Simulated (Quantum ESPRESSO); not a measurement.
# HfS2 (P-3m1): potentials for phonons, part 2 of 3

Wanted: the same phonon run on HfS2 (P-3m1) at several levels.

Quantum ESPRESSO 7.5; DFT LDA, scalar-relativistic, plane waves, PseudoDojo norm-conserving pseudopotentials.

So far. Step 2 (A first look): A gap of 1.1 eV opens on this mesh, so the crystal is taken as an insulator; the start stands at -4.5 GPa. Step 4 (Self-consistent run for the response): The cell stands at -0.0077 GPa, close enough for phonons.

**5. Linear response at Γ**

At q = 0 one unit cell holds all displacements; symmetry groups them into irreducible representations that are solved one by one. The response to a field gives ε∞ and the Born charges, which polar modes need.

ph.in

```
phonons
 &inputph
    prefix='x',
    outdir='./tmp',
    fildyn='g.dyn',
    tr2_ph=1.0d-18,
    epsil=.true.,
 /
0.000000000000 0.000000000000 0.000000000000
```

On the command line:

```
> OMP_NUM_THREADS=1 mpirun -n 4 ph.x -nk 4 -in ph.in > ph.out
```

What it wrote:

```text
[banners, grids, parts of the stress and lines that vanish by symmetry left out]
[banner, memory and clock lines left out]
Program PHONON v.7.5

     ./tmp/x.save/

     IMPORTANT: XC functional enforced from input :
     Exchange-correlation= PW
                           (   1   4   0   0   0   0   0)
     Any further DFT definition will be discarded
     Please, verify this is what you really want

     G-vector sticks info

     Reading collected, re-writing distributed wavefunctions in ./tmp/

     Number and degeneracy of irreps per q-point
       N         xq(1)         xq(2)         xq(3)   N irreps
       1   0.000000000   0.000000000   0.000000000       6
        1   2   1   1   2   2

     Calculation of q =    0.0000000   0.0000000   0.0000000

     phonons

     bravais-lattice index     =            4
     lattice parameter (alat)  =       6.7074  a.u.
     unit-cell volume          =     417.8457 (a.u.)^3
     number of atoms/cell      =            3
     number of atomic types    =            2
     kinetic-energy cut-off    =      58.0000  Ry
     charge density cut-off    =     232.0000  Ry
     convergence threshold     =      1.0E-18
     beta                      =       0.7000
     number of iterations used =            4
     Exchange-correlation= PW
                           (   1   4   0   0   0   0   0)

     celldm(1)=    6.70741  celldm(2)=    0.00000  celldm(3)=    1.59890
     celldm(4)=    0.00000  celldm(5)=    0.00000  celldm(6)=    0.00000

     crystal axes: (cart. coord. in units of alat)
               a(1) = (  1.0000  0.0000  0.0000 )
               a(2) = ( -0.5000  0.8660  0.0000 )
               a(3) = (  0.0000  0.0000  1.5989 )

     reciprocal axes: (cart. coord. in units 2 pi/alat)
               b(1) = (  1.0000  0.5774 -0.0000 )
               b(2) = (  0.0000  1.1547  0.0000 )
               b(3) = (  0.0000 -0.0000  0.6254 )

     Atoms inside the unit cell:

     Cartesian axes

     site n.  atom      mass           positions (alat units)
        1  Hf    178.4900   tau(    1) = (    0.00000    0.00000    0.00000  )
        2  S      32.0600   tau(    2) = (    0.50000    0.28868    1.19274  )
        3  S      32.0600   tau(    3) = (   -0.00000    0.57735    0.40616  )

     Computing dynamical matrix for
                    q = (   0.0000000   0.0000000   0.0000000 )

     13 Sym.Ops. (with q -> -q+G )

     G cutoff =  264.3857  (  24915 G-vectors)     FFT grid: ( 36, 36, 54)
     number of k points=    62
                       cart. coord. in units 2pi/alat
        k(    1) = (   0.0000000   0.0000000   0.0000000), wk =   0.0041152
        k(    2) = (   0.0000000   0.0000000   0.1042385), wk =   0.0082305
        k(    3) = (   0.0000000   0.0000000   0.2084769), wk =   0.0082305
        [... further k-points left out ...]

     PseudoPot. # 1 for Hf read from file:
     ./pseudo/Hf.upf
     Pseudo is Norm-conserving + core correction, Zval = 12.0
     Using radial grid of 1618 points,  8 beta functions with:
                l(1) =   0
                l(2) =   0
                l(3) =   1
                l(4) =   1
                l(5) =   2
                l(6) =   2
                l(7) =   3
                l(8) =   3

     PseudoPot. # 2 for S  read from file:
     ./pseudo/S.upf
     Pseudo is Norm-conserving + core correction, Zval =  6.0
     Using radial grid of 1132 points,  6 beta functions with:
                l(1) =   0
                l(2) =   0
                l(3) =   1
                l(4) =   1
                l(5) =   2
                l(6) =   2

     Mode symmetry, D_3d (-3m)  point group:

     Electric field:
     Dielectric constant
     Born effective charges as d Force / d E

     Atomic displacements:
     There are    6 irreducible representations

     Representation     1      1 modes -  To be done

     Representation     2      2 modes -  To be done

     Representation     3      1 modes -  To be done

     Representation     4      1 modes -  To be done

     Representation     5      2 modes -  To be done

     Representation     6      2 modes -  To be done

     Alpha used in Ewald sum =   2.2000

     Electric Fields Calculation

      iter #   1   av.it.:  10.1
      thresh= 1.000E-02 alpha_mix =  0.700 |ddv_scf|^2 =  6.500E-06

      iter #   2   av.it.:  15.8
      thresh= 2.550E-04 alpha_mix =  0.700 |ddv_scf|^2 =  1.369E-05

      iter #   3   av.it.:  12.9
      thresh= 3.700E-04 alpha_mix =  0.700 |ddv_scf|^2 =  1.887E-08

      iter #   4   av.it.:  16.8
      thresh= 1.374E-05 alpha_mix =  0.700 |ddv_scf|^2 =  3.764E-10

      iter #   5   av.it.:  16.6
      thresh= 1.940E-06 alpha_mix =  0.700 |ddv_scf|^2 =  1.207E-11

      iter #   6   av.it.:  16.8
      thresh= 3.474E-07 alpha_mix =  0.700 |ddv_scf|^2 =  5.182E-13

      iter #   7   av.it.:  15.6
      thresh= 7.198E-08 alpha_mix =  0.700 |ddv_scf|^2 =  2.795E-14

      iter #   8   av.it.:  16.0
      thresh= 1.672E-08 alpha_mix =  0.700 |ddv_scf|^2 =  2.466E-16

      iter #   9   av.it.:  17.1
      thresh= 1.570E-09 alpha_mix =  0.700 |ddv_scf|^2 =  1.484E-17

      iter #  10   av.it.:  17.1
      thresh= 3.853E-10 alpha_mix =  0.700 |ddv_scf|^2 =  8.632E-19

     End of electric fields calculation

          Dielectric constant in cartesian axis

          (      12.757825872       0.000000000       0.000000000 )
          (       0.000000000      12.757825872      -0.000000000 )
          (       0.000000000       0.000000000       6.709354544 )

          Effective charges (d Force / dE) in cartesian axis without acoustic sum rule applied (asr)

           atom    1  Hf    Mean Z*:        5.40745
      Ex  (        7.04149       -0.00000        0.00000 )
      Ey  (       -0.00000        7.04149        0.00000 )
      Ez  (        0.00000        0.00000        2.13937 )
           atom    2  S     Mean Z*:       -2.73711
      Ex  (       -3.57040        0.00000        0.00000 )
      Ey  (        0.00000       -3.57040       -0.00000 )
      Ez  (       -0.00000       -0.00000       -1.07054 )
           atom    3  S     Mean Z*:       -2.73711
      Ex  (       -3.57040        0.00000        0.00000 )
      Ey  (        0.00000       -3.57040       -0.00000 )
      Ez  (        0.00000       -0.00000       -1.07054 )

          Effective charges Sum: Mean:       -0.06678
             -0.09930        0.00000       -0.00000
              0.00000       -0.09930        0.00000
              0.00000       -0.00000       -0.00172

          Effective charges (d Force / dE) in cartesian axis with asr applied:
           atom    1  Hf    Mean Z*:        5.42971
      E*x (        7.07459       -0.00000        0.00000 )
      E*y (       -0.00000        7.07459        0.00000 )
      E*z (        0.00000        0.00000        2.13994 )
           atom    2  S     Mean Z*:       -2.71485
      E*x (       -3.53730        0.00000        0.00000 )
      E*y (        0.00000       -3.53730        0.00000 )
      E*z (       -0.00000       -0.00000       -1.06997 )
           atom    3  S     Mean Z*:       -2.71485
      E*x (       -3.53730        0.00000        0.00000 )
      E*y (        0.00000       -3.53730       -0.00000 )
      E*z (        0.00000       -0.00000       -1.06997 )

     Representation #   1 mode #   1

     Self-consistent Calculation

      iter #   1   av.it.:   9.3
      thresh= 1.000E-02 alpha_mix =  0.700 |ddv_scf|^2 =  4.327E-05

      iter #   2   av.it.:  15.0
      thresh= 6.578E-04 alpha_mix =  0.700 |ddv_scf|^2 =  1.551E-04

      iter #   3   av.it.:  13.7
      thresh= 1.245E-03 alpha_mix =  0.700 |ddv_scf|^2 =  3.138E-07

      iter #   4   av.it.:  14.6
      thresh= 5.602E-05 alpha_mix =  0.700 |ddv_scf|^2 =  9.556E-10

[...]
End of self-consistent calculation

     Convergence has been achieved

     Representation #   2 modes #   2   3

     Self-consistent Calculation

[...]
End of self-consistent calculation

     Convergence has been achieved

     Representation #   3 mode #   4

     Self-consistent Calculation

[...]
End of self-consistent calculation

     Convergence has been achieved

     Representation #   4 mode #   5

     Self-consistent Calculation

[...]
End of self-consistent calculation

     Convergence has been achieved

     Representation #   5 modes #   6   7

     Self-consistent Calculation

[...]
End of self-consistent calculation

     Convergence has been achieved

     Representation #   6 modes #   8   9

     Self-consistent Calculation

[...]
iter #   2   av.it.:  16.4
      thresh= 1.187E-04 alpha_mix =  0.700 |ddv_scf|^2 =  1.428E-07

      iter #   3   av.it.:  16.5
      thresh= 3.779E-05 alpha_mix =  0.700 |ddv_scf|^2 =  1.015E-09

      iter #   4   av.it.:  16.5
      thresh= 3.186E-06 alpha_mix =  0.700 |ddv_scf|^2 =  2.893E-11

      iter #   5   av.it.:  16.5
      thresh= 5.378E-07 alpha_mix =  0.700 |ddv_scf|^2 =  1.516E-13

      iter #   6   av.it.:  16.6
      thresh= 3.893E-08 alpha_mix =  0.700 |ddv_scf|^2 =  8.797E-16

      iter #   7   av.it.:  16.2
      thresh= 2.966E-09 alpha_mix =  0.700 |ddv_scf|^2 =  2.647E-17

      iter #   8   av.it.:  16.4
      thresh= 5.145E-10 alpha_mix =  0.700 |ddv_scf|^2 =  4.203E-19

     End of self-consistent calculation

     Convergence has been achieved

     Number of q in the star =    1
     List of q in the star:
          1   0.000000000   0.000000000   0.000000000

          Dielectric constant in cartesian axis

          (      12.757825872       0.000000000       0.000000000 )
          (       0.000000000      12.757825872      -0.000000000 )
          (       0.000000000       0.000000000       6.709354544 )

          Effective charges (d Force / dE) in cartesian axis without acoustic sum rule applied (asr)

           atom    1  Hf    Mean Z*:        5.40745
      Ex  (        7.04149       -0.00000        0.00000 )
      Ey  (       -0.00000        7.04149        0.00000 )
      Ez  (        0.00000        0.00000        2.13937 )
           atom    2  S     Mean Z*:       -2.73711
      Ex  (       -3.57040        0.00000        0.00000 )
      Ey  (        0.00000       -3.57040       -0.00000 )
      Ez  (       -0.00000       -0.00000       -1.07054 )
           atom    3  S     Mean Z*:       -2.73711
      Ex  (       -3.57040        0.00000        0.00000 )
      Ey  (        0.00000       -3.57040       -0.00000 )
      Ez  (        0.00000       -0.00000       -1.07054 )

          Effective charges Sum: Mean:       -0.06678
             -0.09930        0.00000       -0.00000
              0.00000       -0.09930        0.00000
              0.00000       -0.00000       -0.00172

          Effective charges (d Force / dE) in cartesian axis with asr applied:
           atom    1  Hf    Mean Z*:        5.42971
      E*x (        7.07459       -0.00000        0.00000 )
      E*y (       -0.00000        7.07459        0.00000 )
      E*z (        0.00000        0.00000        2.13994 )
           atom    2  S     Mean Z*:       -2.71485
      E*x (       -3.53730        0.00000        0.00000 )
      E*y (        0.00000       -3.53730        0.00000 )
      E*z (       -0.00000       -0.00000       -1.06997 )
           atom    3  S     Mean Z*:       -2.71485
      E*x (       -3.53730        0.00000        0.00000 )
      E*y (        0.00000       -3.53730       -0.00000 )
      E*z (        0.00000       -0.00000       -1.06997 )

     Diagonalizing the dynamical matrix

     q = (    0.000000000   0.000000000   0.000000000 )

 **************************************************************************
     freq (    1) =       0.003719 [THz] =       0.124041 [cm-1]
     freq (    2) =       0.014923 [THz] =       0.497782 [cm-1]
     freq (    3) =       0.014923 [THz] =       0.497782 [cm-1]
     freq (    4) =       4.638546 [THz] =     154.725230 [cm-1]
     freq (    5) =       4.638546 [THz] =     154.725230 [cm-1]
     freq (    6) =       7.944482 [THz] =     264.999385 [cm-1]
     freq (    7) =       7.944482 [THz] =     264.999385 [cm-1]
     freq (    8) =       9.254283 [THz] =     308.689643 [cm-1]
     freq (    9) =      10.036363 [THz] =     334.777027 [cm-1]
 **************************************************************************

     Mode symmetry, D_3d (-3m)  point group:

     freq (   1-   1) =          0.1  [cm-1]   --> A_2u L_2'       I
     freq (   2-   3) =          0.5  [cm-1]   --> E_u  L_3'       I
     freq (   4-   5) =        154.7  [cm-1]   --> E_u  L_3'       I
     freq (   6-   7) =        265.0  [cm-1]   --> E_g  L_3        R
     freq (   8-   8) =        308.7  [cm-1]   --> A_2u L_2'       I
     freq (   9-   9) =        334.8  [cm-1]   --> A_1g L_1        R
```

Run time: 7.5 min. Hardware: 4 MPI ranks of Arm Neoverse V2, shared host.

Read from the output:

| Quantity | Value |
| --- | --- |
| miss of the charge sum rule | 0.09931 e |
| largest acoustic frequency at the zone centre before the sum rule | 0.5 cm⁻¹ |
| highest optical zone-centre mode (no LO-TO term) | 334.8 cm⁻¹ |
| lowest optical zone-centre mode | 154.7 cm⁻¹ |
| mean high-frequency dielectric constant | 10.74 |
| largest Born charge in size (third of the trace) | 5.407 e |

Born charge (rows field, columns displacement), before the sum rule (e), principal values of the symmetric part by kind of site:

```csv
atom,atoms with these values,low,middle,high,mean
Hf1,1,2.14,7.04,7.04,5.41
S2,2,-3.57,-3.57,-1.07,-2.74
```

In full for S2:

```
-3.57  0.00  0.00
 0.00 -3.57  0.00
 0.00  0.00 -1.07
```

High-frequency dielectric tensor:

```
12.76  0.00  0.00
 0.00 12.76  0.00
 0.00  0.00  6.71
```

The acoustic modes at Γ come out as far as 0.5 cm⁻¹ from zero, where they should vanish, a small numerical error; the Born charges miss their sum rule by 0.099 e, too much: mesh or cutoff is short for the field response.

**6. Zone-centre analysis**

A rigid shift of the crystal must cost nothing, but grids and finite bases break this; the acoustic sum rule is imposed before the matrix is diagonalised again. With Born charges the intensities follow, and the static dielectric tensor.

dynmat.in

```
 &input
    fildyn='g.dyn',
    asr='crystal',
    fileig='dynmat.eig',
    lperm=.true.,
 /
```

On the command line:

```
> dynmat.x -in dynmat.in > dynmat.out
```

What it wrote:

```text
[banner, memory and clock lines left out]
Program DYNMAT v.7.5

     Reading Dynamical Matrix from file g.dyn
     ...Force constants read
     ...epsilon and Z* read
     Acoustic Sum Rule: || Z*(ASR) - Z*(orig)|| =    8.108823E-02
     Acoustic Sum Rule: ||dyn(ASR) - dyn(orig)||=    5.269303E-06
     A direction for q was not specified:TO-LO splitting will be absent

     Polarizability (A^3 units)
     multiply by 0.235448 for Clausius-Mossotti correction
        57.934395    0.000000    0.000000
         0.000000   57.934395    0.000000
         0.000000   -0.000000   28.131732

     IR activities are in (D/A)^2/amu units

# mode   [cm-1]    [THz]      IR
    1     -0.00   -0.0000    0.0000
    2      0.00    0.0000    0.0000
    3      0.00    0.0000    0.0000
    4    154.73    4.6386   24.4778
    5    154.73    4.6386   24.4778
    6    265.00    7.9445    0.0000
    7    265.00    7.9445    0.0000
    8    308.69    9.2543    2.2396
    9    334.78   10.0364    0.0000

Electronic dielectric permittivity tensor (relative, adimensional)
        12.757826    0.000000    0.000000
         0.000000   12.757826    0.000000
         0.000000   -0.000000    6.709355

 ... with zone-center polar mode contributions
        47.976611    0.000000   -0.000000
         0.000000   47.976611   -0.000000
        -0.000000   -0.000000    7.518941

[end of the log left out, with the tail of the file of modes that dynmat.x writes under the same name]
```

The job ended after 0.47 s (1 thread).

This step gave:

* mean static dielectric constant: 34.49

Unit eigenvectors of the mass-weighted matrix after the sum rule; no LO-TO term. Modes at Γ, with each element's share of the kinetic energy:

```csv
mode,frequency (cm⁻¹),symmetry,Hf %,S %
1,0.0,acoustic,74,26
2,0.0,acoustic,74,26
3,0.0,acoustic,74,26
4,154.7,Eu,26,74
5,154.7,Eu,26,74
6,265.0,Eg,0,100
7,265.0,Eg,0,100
8,308.7,A2u,26,74
9,334.8,A1g,0,100
```

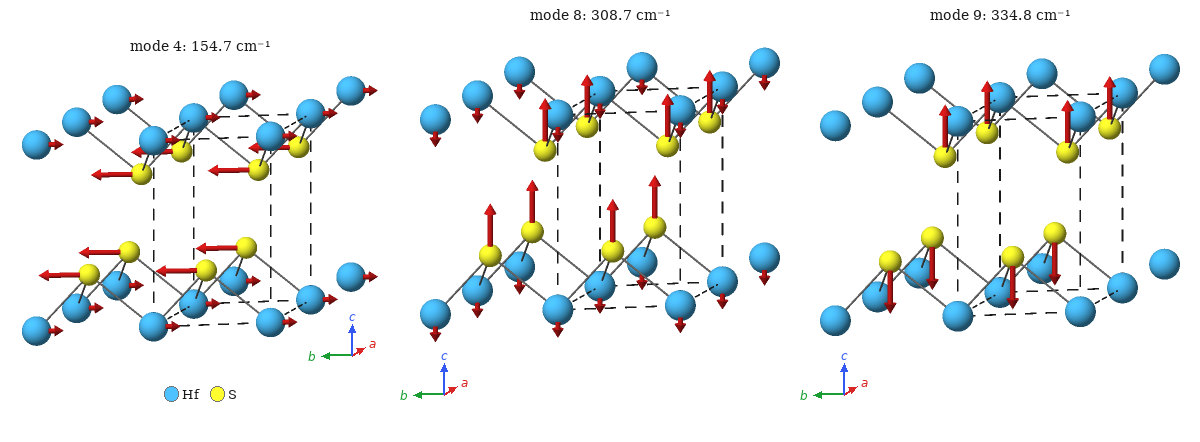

Displacement patterns of modes 4, 8 and 9 at Γ; arrows are exaggerated. Bonds to atoms that aren't drawn are left out. 2×2×1 cells are drawn. Some periodic images of atoms are drawn too.

Degenerate modes summed, no LO-TO term. Infrared lines, with heights relative to the strongest:

```csv
position (cm⁻¹),lines merged,label,"IR intensity, relative"
155,2,Eu,100
265,2,Eg,0.0
309,1,A2u,4.6
335,1,A1g,0.0
```

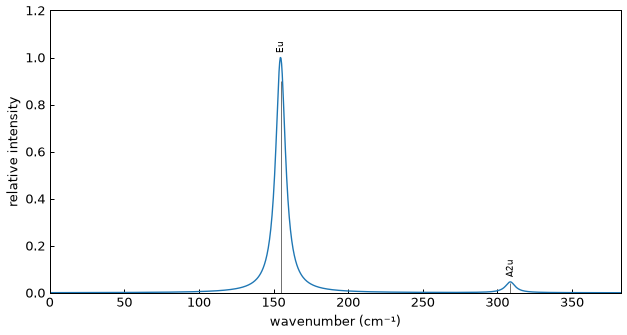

The infrared spectrum, broadened with Lorentzians of width 8 cm⁻¹; bars mark the lines.

Static dielectric tensor (ions relaxed, fixed cell):

```
47.98  0.00  0.00
 0.00 47.98  0.00
 0.00  0.00  7.52
```

The rule moves no optical mode by more than 0.1 cm⁻¹.

**7. Modes along a direction of q (1 0 0)**

A longitudinal polar mode sets up a macroscopic field that stiffens it; the term hangs on the direction from which q goes to zero.

dynmat.in

```
 &input
    fildyn='g.dyn',
    asr='crystal',
    fileig='dynmat.eig',
    q(1)=1.0,
    q(2)=0.0,
    q(3)=0.0,
 /
```

On the command line:

```
> dynmat.x -in dynmat.in > dynmat.out
```

What it wrote:

```text
[banner, memory and clock lines left out]
Program DYNMAT v.7.5

     Reading Dynamical Matrix from file g.dyn
     ...Force constants read
     ...epsilon and Z* read
     Acoustic Sum Rule: || Z*(ASR) - Z*(orig)|| =    8.108823E-02
     Acoustic Sum Rule: ||dyn(ASR) - dyn(orig)||=    5.269303E-06

     Polarizability (A^3 units)
     multiply by 0.235448 for Clausius-Mossotti correction
        57.934395    0.000000    0.000000
         0.000000   57.934395    0.000000
         0.000000   -0.000000   28.131732

     IR activities are in (D/A)^2/amu units

# mode   [cm-1]    [THz]      IR
    1     -0.00   -0.0000    0.0000
    2     -0.00   -0.0000    0.0000
    3      0.00    0.0000    0.0000
    4    154.73    4.6386   24.4778
    5    265.00    7.9445    0.0000
    6    265.00    7.9445    0.0000
    7    300.05    8.9953   24.4778
    8    308.69    9.2543    2.2396
    9    334.78   10.0364    0.0000

[end of the log left out, with the tail of the file of modes that dynmat.x writes under the same name]
```

Elapsed: 0.46 s, on 1 thread.

Read from the output:

```yaml
highest_mode_moved_by_the_lo_to_term: 300.1 cm⁻¹
```

Zone-centre frequencies as printed; negative means imaginary. Modes:

```csv
mode,frequency (cm⁻¹)
1,0
2,0
3,0
4,154.7
5,265
6,265
7,300.1
8,308.7
9,334.8
```

The field moves one mode, from 155 to 300 cm⁻¹; the others stay.

**8. The LO-TO splitting (0 0 1)**

dynmat.in

```
 &input
    fildyn='g.dyn',
    asr='crystal',
    fileig='dynmat.eig',
    q(1)=0.0,
    q(2)=0.0,
    q(3)=1.0,
 /
```

On the command line:

```
> dynmat.x -in dynmat.in > dynmat.out
```

What it wrote:

```text
[banners, grids, parts of the stress and lines that vanish by symmetry left out]
[banner, memory and clock lines left out]
Program DYNMAT v.7.5

     Reading Dynamical Matrix from file g.dyn
     ...Force constants read
     ...epsilon and Z* read
     Acoustic Sum Rule: || Z*(ASR) - Z*(orig)|| =    8.108823E-02
     Acoustic Sum Rule: ||dyn(ASR) - dyn(orig)||=    5.269303E-06

     Polarizability (A^3 units)
     multiply by 0.235448 for Clausius-Mossotti correction
        57.934395    0.000000    0.000000
         0.000000   57.934395    0.000000
         0.000000   -0.000000   28.131732

     IR activities are in (D/A)^2/amu units

# mode   [cm-1]    [THz]      IR
    1     -0.00   -0.0000    0.0000
    2      0.00    0.0000    0.0000
[...]
8    326.78    9.7967    2.2396
    9    334.78   10.0364    0.0000

[end of the log left out, with the tail of the file of modes that dynmat.x writes under the same name]
```

Elapsed: 0.46 s, on 1 thread.

Numbers from this step:

```
highest mode moved by the LO-TO term : 326.8 cm⁻¹
```

Zone-centre frequencies as printed; negative means imaginary. Modes:

```csv
mode,frequency (cm⁻¹)
1,0
2,0
3,0
4,154.7
5,154.7
6,265
7,265
8,326.8
9,334.8
```

The field moves one mode, from 309 to 327 cm⁻¹; the others stay.

[end of part 2 of 3]

[Host names and launcher messages were left out of these logs when they were recorded.]

[Logs are printed without paths, hosts, clocks, repeated set-up lines and the standing remarks that a program may print on its own settings, such as how far it seeks lower states.]

[Hosts, paths, dates, database ids (printed as entryN), source tags and the programs' standing remarks are cut or masked in the printed files.]
